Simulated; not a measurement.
# Electron–phonon coupling in Hf

Hafnium (Hf), hexagonal, space group P6₃/mmc (No. 194), a = 3.205 Å and c = 5.074 Å. Computed with PBE: phonons by linear response on 3 × 3 × 2 wavevectors.

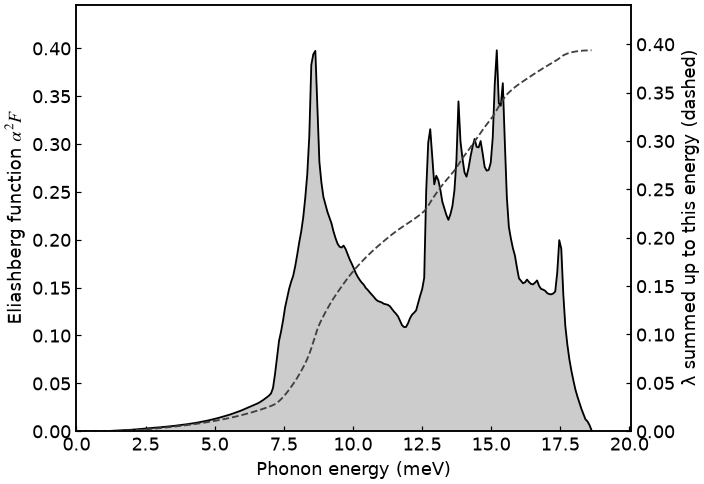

α²F counts the phonons at each energy, weighted by how strongly they scatter electrons at the Fermi level; λ is twice the integral of α²F(ω)/ω. The dashed line ends at λ = 0.39. Half of it comes from phonons under 11.1 meV, although α²F peaks at 15.2 meV: each phonon counts with one over its energy. The logarithmic mean of the phonon energies, weighted by the coupling, is 10.8 meV.

Spin–orbit coupling is left out; with Hf in the crystal it can change these values noticeably.

Cost of the run (DFPT phonons and electron-phonon coupling, PBE, Hf, 2 atoms, k-mesh 12×12×6, cutoff 680.3 eV, q-mesh 3×3×2): 4.1 min of wall time on 8 threads of Arm Neoverse V1, shared host.
